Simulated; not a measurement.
**Optical response of CuI**

Aim: the dielectric function of CuI, and the optical constants that follow from it.

Main program and level: unnamed code; DFT, PBE, plane-wave PAW, default files, scalar-relativistic, independent-particle optical response without local fields.

**1. The structure**

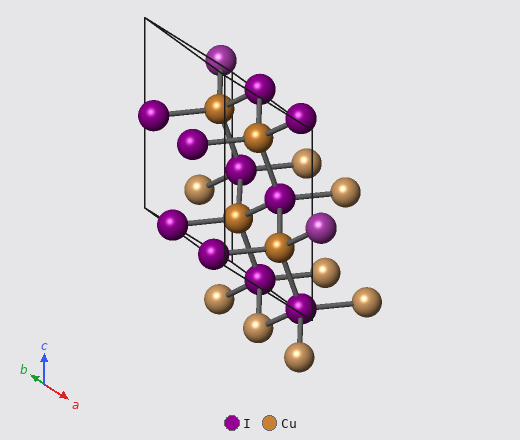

The starting structure, seen slightly off an axis (iodine purple, copper orange). Some periodic images of atoms are drawn too.

**2. Ground state and bands**

The self-consistent density comes first; it also tells whether there is a gap, which decides the occupations and the need for a Drude term.

This step: DFT, PBE, plane-wave PAW, default files, scalar-relativistic, ground state.

Input file input.yaml:

```yaml
crystal:
  lattice:
    - [4.2537394295, 0.0, 0.0]
    - [0.0, 8.51185989, 0.0]
    - [-4.2492013865, 0.0, 6.0158311103]
  atoms:
    - { symbol: I, position: [0.98761681, 0.87473816, 0.51927583] }
    - { symbol: I, position: [0.98761681, 0.12526184, 0.01927583] }
    - { symbol: I, position: [0.97567191, 0.37517429, 0.51707121] }
    - { symbol: I, position: [0.97567191, 0.62482571, 0.01707121] }
    - { symbol: Cu, position: [0.73916597, 0.87608225, 0.76957505] }
    - { symbol: Cu, position: [0.73916597, 0.12391775, 0.26957505] }
    - { symbol: Cu, position: [0.7246473, 0.37359918, 0.76697891] }
    - { symbol: Cu, position: [0.7246473, 0.62640082, 0.26697891] }
kpoints:
  mp_grid: { grid: [7, 3, 4] }
  band_path:
    path:
      - [[0.0, 0.0, 0.0], [0.0, 0.0, -0.5], [-0.49973359, 0.0, -0.00079955], [-0.5, 0.0, 0.0], [-0.5, -0.5, 0.0], [-0.50026641, -0.5, 0.00079955], [-0.5, -0.5, 0.5], [-0.5, 0.0, 0.5], [-0.50026641, 0.0, 0.00079955]]
      - [[-0.49973359, -0.5, -0.00079955], [0.0, -0.5, -0.5], [0.0, -0.5, 0.0]]
      - [[0.0, 0.0, -0.5], [0.0, -0.5, -0.5]]
    npoints: 5
scf:
  occupations: { method: fermi_dirac, width: 0.05 }
  n_extra_bands: 12
hamiltonian:
  xc: pbe
  pseudopotentials: { kind: paw }
output:
  forces: true
  stress: true
  populations: true
  write_bands: true
  write_density: true
  write_potential: true
  elf: true
  volumetric_format: npy
```

Launch:

```sh
> dft run input.yaml --threads 4 --pin off --max-ram 8192MiB --backend cpu --events-out ev --progress --plain --runs-dir out
```

Numbers of over 12 decimals in the logs are rounded to 6 here.

Output:

```text
scf.n_extra_bands = 12 over 72 filled bands (N_el = 144.0): the run solves 84 bands
Engine: dft, x86_64-unknown-linux-gnu
Pseudopotentials: kind: paw
Pseudopotential: I, paw, valence charge 17, recommended cutoff 420 eV (normal), I.paw
Pseudopotential: Cu, paw, valence charge 19, recommended cutoff 420 eV (normal), Cu.paw
Functional definition: PBE
  parameter kappa = 0.804
  parameter beta = 0.066725
  exchange = pbe_x(kappa = kappa, mu = beta*pi^2/3)
  correlation = pbe_c(beta = beta)
Crystal: 8 atoms, lattice volume = 217.817 Å³
Basis set: ecut = 420 eV, 4279 PW (Γ), exchange–correlation on 60×120×100 points (8 copies of the dense FFT grid, shifted against one another)
Bands: 84, of which v1, the nominal top of the filled ones, is band 72 counted from 1 (71 counted from 0)
Symmetry: 2 space group operations
Space group: Pc (ITA 7), of the structure as read, at distance tolerance 6.0e-5 Å
k-points: 30 of 84 (time reversal used)
Non-local potential: I, projectors of the file, l = 0: 2, l = 1: 2, l = 2: 2, l = 3: 2
Non-local potential: Cu, projectors of the file, l = 0: 3, l = 1: 2, l = 2: 3, l = 3: 1
PAW form: soft (Blöchl's): semilocal exchange-correlation on the pseudo side does not see the compensation charge
PAW one-centre angular grid: I, 590 points (default); XC on 64 Gauss nodes
PAW one-centre angular grid: Cu, 590 points (default); XC on 64 Gauss nodes
Initial density: superposition of atomic densities (neutral atoms: chi_scale 0, normalization atom), corrected by the library's trained network
Initial wavefunctions: pseudopotential atomic-orbital guess
Functional: x = pbe(κ = 0.804, μ = 0.219515), c = pbe(β = 0.066725)
SCF iter   1: F=—  HF=-56553.433226 eV  |F-HF|=—  |Δ(HF+E_count)|=         —  Δρ=1.04e-3  dr2=1.68e-3  ethr=1.77e-3  ⟨swp⟩=6.9  Hψ=10017  notcnv=0  defer=39
preconditioner: auto → Resta (q_TF=auto, 2.546 Å⁻¹)  ε∞=7.5  [insulator: Δε(μ)=1.190 eV  Ē_g=8.377 eV  σ=0.050 eV  W_gap=1.00  n_scr=56 (ndim 8)  ℏωp=21.3 eV  f_vac=0.171  D(μ)=0.00/eV (n_scr^D=0)  ε∞_Penn≈7.5]
SCF iter   2: F=—  HF=-56553.435234 eV  |F-HF|=—  |Δ(HF+E_count)|=   2.01e-3  Δρ=1.04e-3  dr2=1.45e-3  ethr=1.16e-6  ⟨swp⟩=2.8  Hψ=5260  notcnv=0  defer=64
SCF iter   3: F=—  HF=-56553.434966 eV  |F-HF|=—  |Δ(HF+E_count)|=   2.67e-4  Δρ=2.94e-4  dr2=3.48e-4  ethr=1.01e-6  ⟨swp⟩=2.0  Hψ=3126  notcnv=0  defer=64
SCF iter   4: F=—  HF=-56553.435045 eV  |F-HF|=—  |Δ(HF+E_count)|=   7.93e-5  Δρ=1.54e-4  dr2=6.25e-5  ethr=2.42e-7  ⟨swp⟩=2.0  Hψ=3414  notcnv=0  defer=64
SCF iter   5: F=—  HF=-56553.435037 eV  |F-HF|=—  |Δ(HF+E_count)|=   8.24e-6  Δρ=8.04e-5  dr2=1.88e-5  ethr=4.34e-8  ⟨swp⟩=2.0  Hψ=3360  notcnv=0  defer=64
SCF iter   6: F=—  HF=-56553.435051 eV  |F-HF|=—  |Δ(HF+E_count)|=   1.34e-5  Δρ=1.97e-5  dr2=1.53e-6  ethr=1.31e-8  ⟨swp⟩=2.0  Hψ=3468  notcnv=0  defer=64
SCF iter   7: F=—  HF=-56553.435053 eV  |F-HF|=—  |Δ(HF+E_count)|=   2.79e-6  Δρ=2.36e-5  dr2=6.99e-7  ethr=1.06e-9  ⟨swp⟩=2.9  Hψ=4375  notcnv=0  defer=64
SCF iter   8: F=—  HF=-56553.435054 eV  |F-HF|=—  |Δ(HF+E_count)|=   2.61e-7  Δρ=2.75e-5  dr2=9.86e-7  ethr=4.85e-10  ⟨swp⟩=2.0  Hψ=4434  notcnv=0  defer=64
SCF iter   9: F=—  HF=-56553.435053 eV  |F-HF|=—  |Δ(HF+E_count)|=   2.23e-7  Δρ=8.62e-6  dr2=1.14e-7  ethr=4.85e-10  ⟨swp⟩=2.0  Hψ=3107  notcnv=0  defer=64
SCF iter  10: F=-56553.435053 eV  HF=-56553.435053 eV  |F-HF|=8.08e-10  |Δ(HF+E_count)|=   2.09e-8  Δρ=8.92e-7  dr2=1.18e-9  ethr=6.94e-11  ⟨swp⟩=14.9  Hψ=17971  notcnv=0
SCF 1 converged in 10 iterations: F = -56553.435053 eV  dr2 = 1.18e-9
  greatest PAW one-centre occupation: 1.000 electrons in one spin orbital (limit 2), on the Cu atom at site 7 (counted from 0), in its partial waves of l = 0
NSCF: frozen V_eff on 58 k-points
SCF converged after 10 iterations
Free energy (F): -56553.435053 eV
Harris-Foulkes:  -56553.435053 eV  (|F-HF|=8.08e-10)
Internal energy: -56553.435053 eV  (E = F + TS)
E sigma→0 (E₀):  -56553.435053 eV
Entropy (-TS):   -0.000000 eV (-0.000 meV/atom)
Fermi energy:    9.118394 eV
--- Per-component energies (eV) ---
  E_band       = -3433.008104
  E_kinetic    = 1959.220581
  E_local      = -30270.331098  (includes V_loc(G=0)·N_el)
  E_nonlocal   = 1252.776842
  E_hartree    = 14079.193946
  E_xc         = -862.102949
  E_vxc        = -965.777287  (∫ρ·V_xc dr)
  E_paw        = -25967.690710  (= ΣΔE_a)
  E_vpaw       = -3567.290219  (= ΣTr[D̂ρ^β])
  E_aug_tail   = 0.000946  (compensation charges beyond the density's cutoff)
  E_ewald      = -16744.502612
  E_smearing   = -0.000000  (= −TS)
  E_closure    = 0.000000  (closes the sum)
  Σ components = -56553.435053   (vs F -56553.435053, Δ=0.00e0)
--- Forces (eV/Å), atoms counted from 1 ---
  atom   1  I     -0.00945237     0.00208035    -0.00469664
  atom   2  I     -0.00945237    -0.00208035    -0.00469664
  atom   3  I      0.01897703     0.00837727     0.00485371
  atom   4  I      0.01897703    -0.00837727     0.00485371
  atom   5  Cu    -0.01387357    -0.01354433    -0.00554396
  atom   6  Cu    -0.01387357     0.01354433    -0.00554396
  atom   7  Cu     0.00434881     0.02112529     0.00538698
  atom   8  Cu     0.00434881    -0.02112529     0.00538698
  max |Σ_I F_I| component: 1.89e-7 eV/Å
--- Stress (GPa, compression-positive) ---
        1.314599      -0.000000      -0.035876
       -0.000000       1.296754       0.000000
       -0.035876       0.000000       1.303237
  P = ⅓ Tr σ = 1.3049 GPa (13.049 kbar)
--- Band table (eV; the first three rows and the last of 30) ---
  k-point 0: bands = [... 68 lower, 7.7787, 8.4913, 8.4922, 8.4941, 9.6752, 11.1542, 11.3791, 11.9765, ... 8 higher]
  k-point 1: bands = [... 68 lower, 7.7634, 7.9174, 8.1716, 8.1724, 10.7138, 11.2518, 11.2999, 11.3002, ... 8 higher]
  k-point 2: bands = [... 68 lower, 7.7483, 7.7483, 7.7495, 7.7495, 10.6539, 10.6539, 11.7149, 11.7149, ... 8 higher]
  k-point 29: bands = [... 68 lower, 7.1829, 7.3700, 7.3838, 7.5405, 11.5274, 11.5615, 11.7012, 12.0890, ... 8 higher]
--- Löwdin populations: 8 sites ---
  site symbol       q [e]
     0      I     17.2663
     1      I     17.2663
     2      I     17.2697
     3      I     17.2697
     4     Cu     18.5473
     5     Cu     18.5473
     6     Cu     18.5475
     7     Cu     18.5475
  spilling = 0.005127 (of n_electrons = 144.000000)
```

It took 25 s on 4 threads of AMD EPYC 9R14 (Zen 4), shared host; peak memory 1.4 GiB; 75 s of CPU time.

Read-outs, printed or worked out from the files:

* free energy: -56553.4351 eV
* Fermi energy: 9.118 eV
* gap by band count: 1.181 eV
* electrons: 144
* symmetry operations: 2
* pressure: 1.305 GPa
* volume: 217.8 Å³
* gap on the path: 1.181 eV
* least direct gap on the path: 1.181 eV

There is a gap, 1.18 eV on the path, so no carriers' term is needed. The cell is left with a pressure of 1.3 GPa and forces up to 0.02 eV/Å, as it stands unrelaxed at this level.

The electronic bands at the labelled points (eV, zero at the Fermi level; v1 is the highest filled band, c1 the lowest empty one):

```tsv
point	v4	v3	v2	v1	c1	c2	c3	c4
Γ	-1.34	-0.63	-0.63	-0.62	0.56	2.04	2.26	2.86
Y	-1.37	-1.37	-1.37	-1.37	1.53	1.53	2.60	2.60
H	-1.37	-1.37	-1.37	-1.37	1.53	1.53	3.94	3.94
C	-1.37	-1.37	-1.37	-1.37	1.53	1.53	3.94	3.94
E	-1.69	-1.69	-1.68	-1.67	2.88	2.90	2.91	2.92
M1	-1.69	-1.69	-1.68	-1.67	2.88	2.90	2.91	2.92
A	-1.86	-1.86	-1.84	-1.84	2.85	2.85	2.89	2.89
X	-2.08	-2.08	-1.34	-1.34	2.04	2.04	2.26	2.26
H1	-1.37	-1.37	-1.37	-1.37	1.53	1.53	3.94	3.94
jump to M	-1.69	-1.69	-1.68	-1.67	2.88	2.90	2.91	2.92
D	-1.42	-1.42	-1.40	-1.40	2.21	2.21	2.23	2.23
Z	-1.27	-1.26	-0.81	-0.80	1.91	1.92	2.44	2.45
jump to Y	-1.37	-1.37	-1.37	-1.37	1.53	1.53	2.60	2.60
D	-1.42	-1.42	-1.40	-1.40	2.21	2.21	2.23	2.23
```

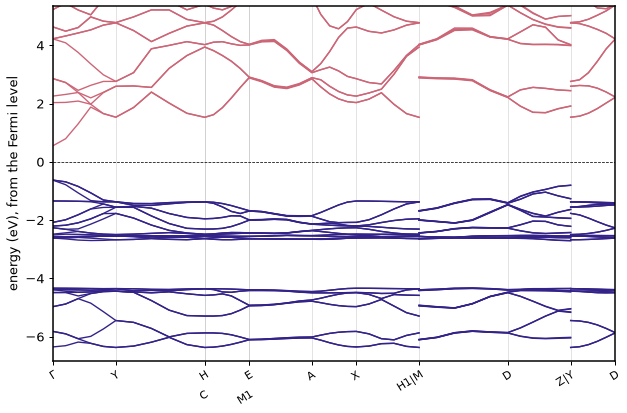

Electronic bands along the path; lines of filled and empty bands in two colours.

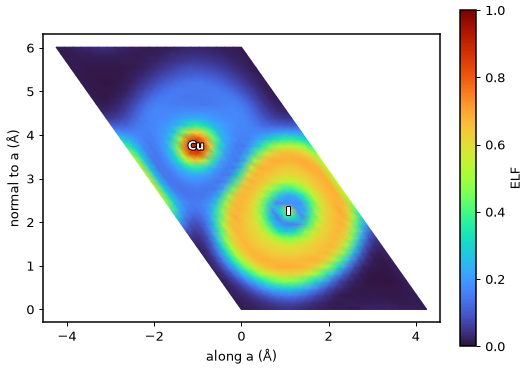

ELF in the ac plane at fractional y = 0.124, with atoms of I and Cu within 0.2 Å of it. It is the smooth field of the valence electrons, not physical close to the nuclei. The map starts off the cell's origin, so that atoms lie inside it.

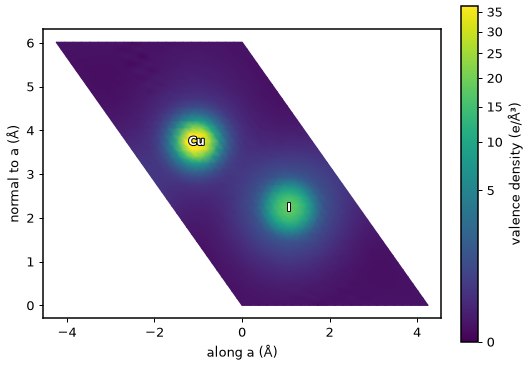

Valence density in the ac plane at fractional y = 0.124, with atoms of I and Cu within 0.2 Å of it. It is the smooth field of the valence electrons, not physical close to the nuclei. The map starts off the cell's origin, so that atoms lie inside it. The colour scale is stretched toward low values.

**3. Spectrum**

The spectrum is a sum over vertical transitions between filled and empty bands at the fixed density, so many empty bands are needed.

This step: DFT, PBE, plane-wave PAW, default files, scalar-relativistic, independent-particle optical response without local fields.

input.yaml, the sections that differ from step 2:

```yaml
kpoints:
  mp_grid: { grid: [7, 3, 4] }
scf:
  occupations: { method: fixed }
output:
  optics:
    e_range: [0, 14]
    de: 0.05
    sigma: 0.1
    nscf_kmesh: { grid: [6, 4, 4] }
    bands: { spectra_wanted_up_to: 14 }
# crystal, hamiltonian: as in step 2
```

Output:

```text
[...]
Crystal: 8 atoms, lattice volume = 217.817 Å³
Basis set: ecut = 420 eV, 4279 PW (Γ)
Bands: 87, of which v1, the nominal top of the filled ones, is band 72 counted from 1 (71 counted from 0)
Symmetry: 2 space group operations
[...]
k-points: 30 of 84 (time reversal used)
[...]
SCF iter   1: F=—  HF=-56553.433613 eV  |F-HF|=—  |Δ(HF+E_count)|=         —  Δρ=9.04e-4  dr2=1.42e-3  ethr=1.77e-3  ⟨swp⟩=5.1  Hψ=8594  notcnv=0  defer=367
[...]
SCF iter  13: F=-56553.435064 eV  HF=-56553.435064 eV  |F-HF|=1.46e-11  |Δ(HF+E_count)|=  2.91e-11  Δρ=3.44e-8  dr2=2.24e-12  ethr=1.00e-12  ⟨swp⟩=13.1  Hψ=12175  notcnv=0
SCF 1 converged in 13 iterations: F = -56553.435064 eV  dr2 = 2.24e-12
[...]
NSCF: frozen V_eff on 42 k-points
[...]
output.optics: what the bands over the 141 summed would add to eps1, eps2 and the energy-loss function is held between a lower and an upper bound (9 Lanczos steps). eps1, eps2 and their loss function (loss_summed_bands) are given on every row as the summed bands alone make them. Along an axis, on a row where the two bounds hold the loss function to about 1 % of the greater of itself and 0.5 % of |1/eps|, its cell (loss_completed) is given, with the completed eps1 and eps2 that it is formed of (a cell that is left empty reads nan in the table and null in the record). The two bounds hold it so along every axis on all 281 rows up to 14.000 eV. [rest of the remark cut]
SCF converged after 13 iterations
Free energy (F): -56553.435064 eV
[...]
Internal energy: -56553.435064 eV  (E = F + TS)
E sigma→0 (E₀):  -56553.435064 eV
Fermi energy:    8.494107 eV
[...]
--- Band table (eV; the first three rows and the last of 30) ---
  k-point 0: bands = [... 68 lower, 7.7786, 8.4913, 8.4921, 8.4941, 9.6752, 11.1542, 11.3791, 11.9765, ... 11 higher]
  k-point 1: bands = [... 68 lower, 7.7634, 7.9174, 8.1716, 8.1724, 10.7138, 11.2518, 11.2999, 11.3002, ... 11 higher]
  k-point 2: bands = [... 68 lower, 7.7483, 7.7483, 7.7495, 7.7495, 10.6539, 10.6539, 11.7149, 11.7149, ... 11 higher]
  k-point 29: bands = [... 68 lower, 7.1829, 7.3700, 7.3838, 7.5405, 11.5274, 11.5615, 11.7012, 12.0890, ... 11 higher]
```

The job ended after 8.7 min (4 threads; peak memory 4.4 GiB; 23 min of CPU time).

Numbers from this step:

* electronic dielectric constant ε∞, mean over x, y and z (by symmetry where fewer were run): 6.844
* absorption onset, first axis (α over 10⁴ cm⁻¹, or the direct gap if that lies higher): 1.259 eV
* main peak of Im epsilon, first axis: 7.001 eV
* photocurrent from vertical transitions in a film 500 nm thick on a perfect mirror (two passes), AM1.5G, no front reflection, all carriers collected: 36.71 mA/cm²
* least direct gap on the mesh: 1.181 eV
* bands summed: 141
* spectra valid up to: 19.38 eV
* program's estimate of the k-sum error in Im epsilon: 0.08 %
* electrons in the f-sum: 54.10

The Im ε has structure finer than the step of the table below, so its rows give means over 0.5 eV, whole bins alone (the curve runs from 0 to 14 eV). Peaks (eV: height): E ∥ x or z 4.40: 12.6, 6.05: 10.3, 7.00: 13.0; E ∥ y 4.40: 12.5, 6.05: 10.3, 7.00: 13.0.

The Im ε by photon energy; means over each step:

```tsv
photon energy (eV)	E ∥ x or z	E ∥ y
0.5	0	0
1.0	0.0624	0.0627
1.5	0.791	0.794
2.0	1.12	1.13
2.5	1.77	1.78
3.0	4.17	4.18
3.5	3.51	3.52
4.0	4.33	4.35
4.5	9.75	9.72
5.0	5.45	5.44
5.5	5.16	5.15
6.0	8.98	8.97
6.5	7.62	7.65
7.0	11.2	11.2
7.5	6.06	6.04
8.0	3.53	3.53
8.5	3.75	3.75
9.0	4.09	4.08
9.5	3.85	3.85
10.0	2.58	2.58
10.5	1.69	1.69
11.0	1.33	1.33
11.5	1.21	1.21
12.0	1.20	1.20
12.5	1.11	1.11
13.0	1.11	1.10
13.5	0.897	0.896
```

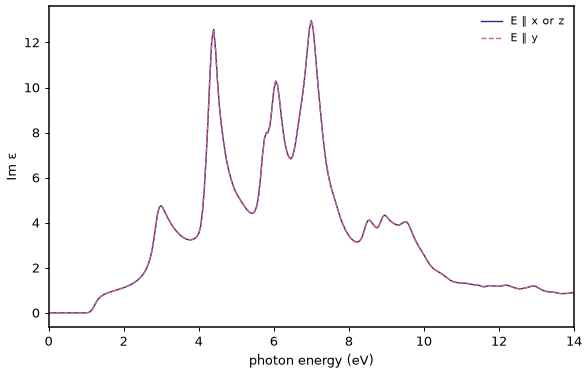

Im ε against photon energy.

Re ε against photon energy:

```tsv
photon energy (eV)	E ∥ x or z	E ∥ y
0	6.84	6.85
1	7.35	7.35
2	7.91	7.91
3	8.14	8.14
4	9.54	9.54
5	3.49	3.50
6	5.36	5.37
7	0.226	0.149
8	-1.92	-1.91
9	-0.961	-0.972
10	-2.20	-2.20
11	-1.03	-1.03
12	-0.465	-0.465
13	-0.389	-0.386
14	-0.0834	-0.0838
```

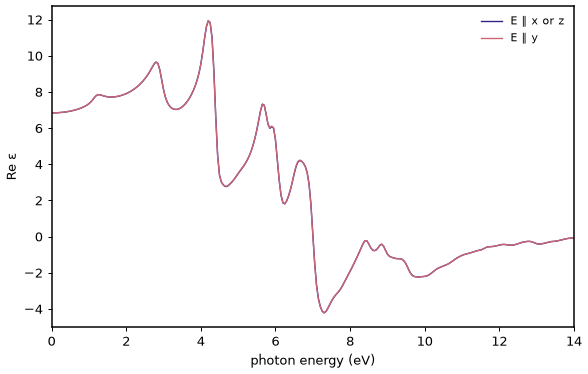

Re ε, plotted against photon energy.

Values under 1 per cm are given as 1. The absorption coefficient by photon energy:

```tsv
photon energy (eV)	E ∥ x or z (1/cm)	E ∥ y (1/cm)
0	1	1
1	22.6	23.3
2	40078	40234
3	2.4e5	2.4e5
4	2.3e5	2.3e5
5	6.1e5	6.1e5
6	1.0e6	1.0e6
7	1.8e6	1.8e6
8	1.4e6	1.4e6
9	1.5e6	1.5e6
10	1.7e6	1.7e6
11	1.3e6	1.3e6
12	1.1e6	1.1e6
13	1.2e6	1.2e6
14	1.0e6	1.0e6
```

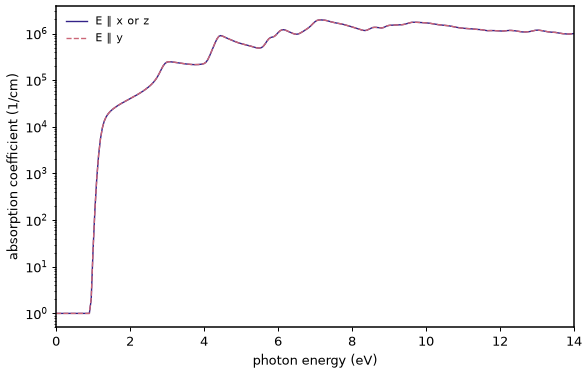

Absorption coefficient against photon energy.

Loss function −Im 1/ε at q → 0 against energy loss; read off at these points:

```tsv
energy loss (eV)	E ∥ x or z	E ∥ y
1.0	2.2e-5	2.3e-5
2.0	0.0175	0.0175
3.0	0.0535	0.0536
4.0	0.0340	0.0340
5.0	0.131	0.131
6.0	0.0783	0.0782
7.0	0.0771	0.0771
8.0	0.222	0.222
8.3	0.301	0.301
9.0	0.222	0.222
10.0	0.225	0.225
11.0	0.469	0.469
12.0	0.734	0.734
13.0	0.778	0.780
13.8	1.15	1.14
14.0	1.10	1.10
```

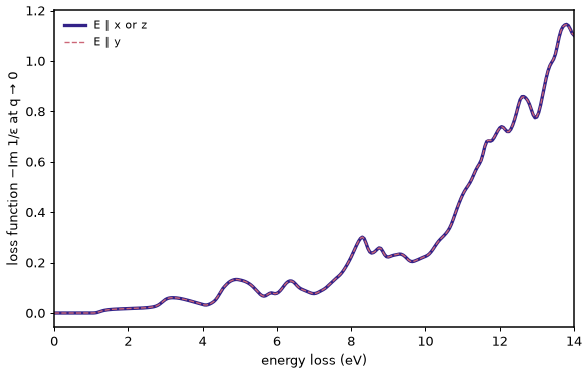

Loss function −Im 1/ε at q → 0 against energy loss.

The reflectivity at normal incidence has structure finer than the step of the table below, so its rows give means over 0.5 eV, whole bins alone (the curve runs from 0 to 14 eV). Peaks (eV: height): E ∥ x or z 2.90: 28.5, 4.40: 40.4, 6.10: 37.8, 7.30: 52.7, 10.15: 49.1, 13.10: 27.8; E ∥ y 2.90: 28.5, 4.40: 40.3, 6.10: 37.7, 7.30: 52.7, 10.15: 49.1, 13.15: 27.8.

The reflectivity at normal incidence by photon energy; means over each step:

```tsv
photon energy (eV)	E ∥ x or z (%)	E ∥ y (%)
0.5	20.3	20.3
1.0	21.4	21.4
1.5	22.4	22.4
2.0	23.0	23.0
2.5	25.1	25.2
3.0	27.0	27.0
3.5	24.2	24.2
4.0	29.1	29.1
4.5	36.3	36.2
5.0	25.3	25.3
5.5	25.4	25.4
6.0	34.9	34.9
6.5	31.9	32.0
7.0	45.2	45.3
7.5	50.9	50.8
8.0	41.4	41.4
8.5	30.6	30.6
9.0	33.6	33.7
9.5	39.4	39.4
10.0	47.7	47.7
10.5	47.2	47.1
11.0	40.9	40.9
11.5	34.3	34.3
12.0	28.6	28.6
12.5	26.6	26.6
13.0	25.8	25.9
13.5	24.3	24.3
```

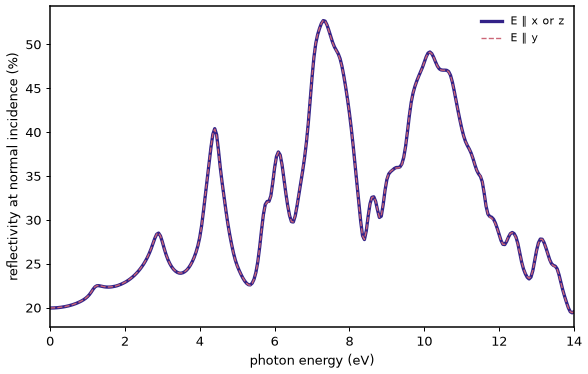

Reflectivity at normal incidence, plotted against photon energy.

From ε follow the optical constants at some laser and lamp lines:

```tsv
wavelength (nm)	n xz	k xz	R (%) xz	1/α xz	n y	k y	R (%) y	1/α y
1550	2.67	0.000	20.7	over 1 mm	2.67	0.000	20.7	over 1 mm
1064	2.78	0.028	22.2	3.0 µm	2.78	0.029	22.2	2.9 µm
800	2.78	0.156	22.4	409 nm	2.78	0.156	22.4	407 nm
532	2.90	0.241	24.0	176 nm	2.90	0.242	24.0	175 nm
450	3.12	0.444	27.4	81 nm	3.13	0.446	27.4	80 nm
248	2.22	1.201	24.8	16 nm	2.22	1.197	24.8	16 nm
193	2.26	1.522	30.2	10 nm	2.26	1.521	30.2	10 nm
```

Rows near the edge hang on the gap, which this functional as a rule makes too small, and phonon-assisted absorption is left out.

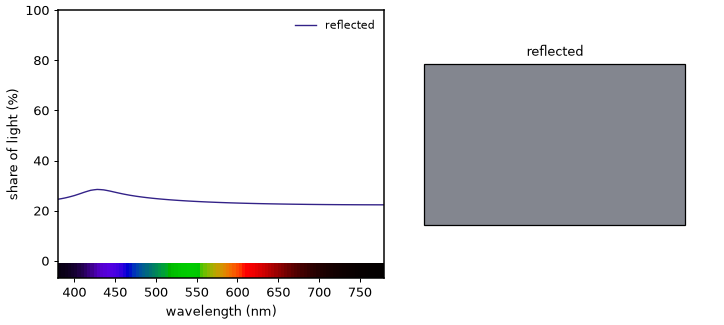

Light reflected across the visible range, with the colour that it makes of daylight (sRGB).

In reflection the computed colour is grey: x = 0.300, y = 0.313, luminous reflectivity 24 %.

The f-sum over the summed bands holds 54.1 of the cell's 144 electrons outside the frozen cores, 80 of which lie in bands more than 12 eV below the Fermi level, whose transitions come at higher energies. Up to 14 eV the strength has a mean oscillator energy of 6.1 eV, close to the main peak.

(Continued in part 2 of 2.)

[Logs are printed without paths, hosts, clocks, repeated set-up lines and the standing remarks that a program may print on its own settings, such as how far it seeks lower states.]

[Hosts, paths, dates, database ids (printed as entryN), source tags and the programs' standing remarks are cut or masked in the printed files.]
